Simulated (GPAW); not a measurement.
Input file:

```
from ase import Atoms
from ase.dft.bandgap import bandgap
from ase.io import write
from ase.units import Bohr, GPa
from gpaw import GPAW, PW, setup_paths
from gpaw.elf import elf_from_dft_calculation

setup_paths.insert(0, '.')

atoms = Atoms(['Ga', 'Co'],
              cell=[[2.878, 0.0, 0.0],
                    [0.0, 2.878, 0.0],
                    [0.0, 0.0, 2.878]],
              scaled_positions=[[0.5, 0.5, 0.5],
                                [0.0, 0.0, 0.0]],
              pbc=True)
atoms.set_initial_magnetic_moments([0.0, 2.0])

calc = GPAW(mode=PW(600),
            xc='PBEsol',
            kpts={'size': (9, 9, 9), 'gamma': True},
            occupations={'name': 'methfessel-paxton', 'order': 0, 'width': 0.1},
            nbands=15,
            convergence={'density': 1e-05, 'energy': 1e-05},
            maxiter=150,
            txt='gpaw.txt')
atoms.calc = calc
energy = atoms.get_potential_energy()
forces = atoms.get_forces()
stress = atoms.get_stress()
calc.write('gs.gpw')
write('result.traj', atoms)
print(f'Energy: {energy:.6f} eV')
print('Forces (eV/A):')
print(forces.round(4))
print('Stress (GPa):', (stress / GPa).round(3))
print('Moments:', calc.get_magnetic_moments().round(3))
print('Fermi level:', round(calc.get_fermi_level(), 4), 'eV')
print(f'Gap: {bandgap(calc)[0]:.4f} eV, direct: {bandgap(calc, direct=True)[0]:.4f} eV')

# fields on the real-space grid
write('density.cube', atoms, data=calc.get_pseudo_density() * Bohr**3)
write('potential.cube', atoms, data=calc.get_electrostatic_potential())
write('spin.cube', atoms, data=(calc.get_pseudo_density(spin=0) - calc.get_pseudo_density(spin=1)) * Bohr**3)
write('elf.cube', atoms, data=elf_from_dft_calculation(calc).data)
```

Command:

```sh
gpaw-setup -f PBEsol Co Ga
OMP_NUM_THREADS=1 python run.py
```

Below, planes, directions and counts refer to the conventional cell (a = 2.88 Å, b = 2.88 Å, c = 2.88 Å, α = 90.00°, β = 90.00°, γ = 90.00°).

Space group Pm-3m; computed pressure about −6 GPa in this cell; spin-polarised.

The calculation used GPAW Kohn-Sham DFT of a periodic cell, PBEsol, PAW data sets made by gpaw-setup for the functional (GPAW 26.7.0).

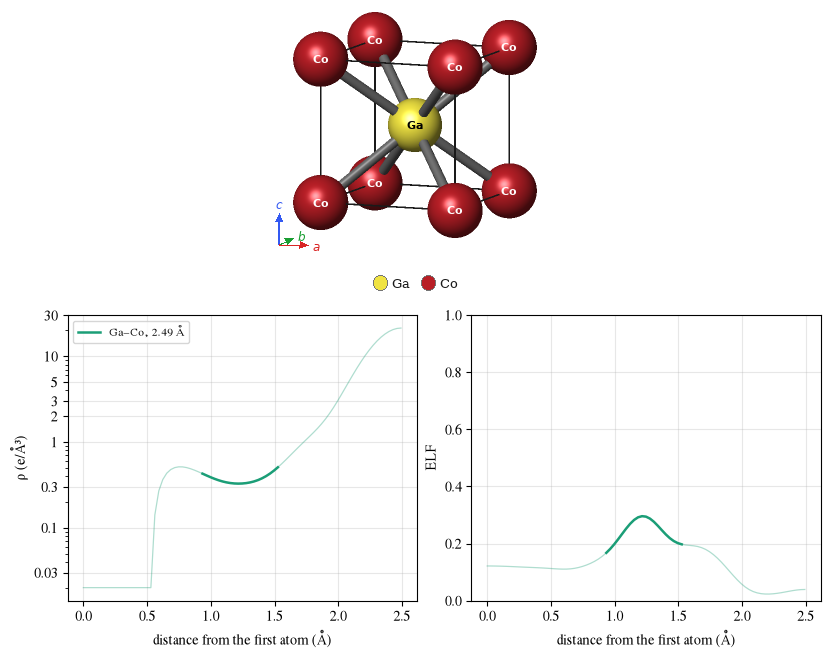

GaCo. Valence electron density and ELF along straight lines between neighbouring atoms. Thin, pale parts lie inside the atomic spheres. The structure is drawn too.

The density is the valence pseudo-density of a PAW calculation; it isn't the true density close to the nuclei.

### What can be read from the curves?

Ga–Co (2.49 Å): the density is about 0.33 e/Å³ at the midpoint; the ELF is about 0.30 at the midpoint: no shared electron pair shows on this line.

Time and hardware: the PBEsol single point behind this (2 atoms in its input) needed 38 s of wall time on one thread of Intel Xeon Platinum 8259CL (Skylake/Cascade Lake). The host was shared with other jobs.
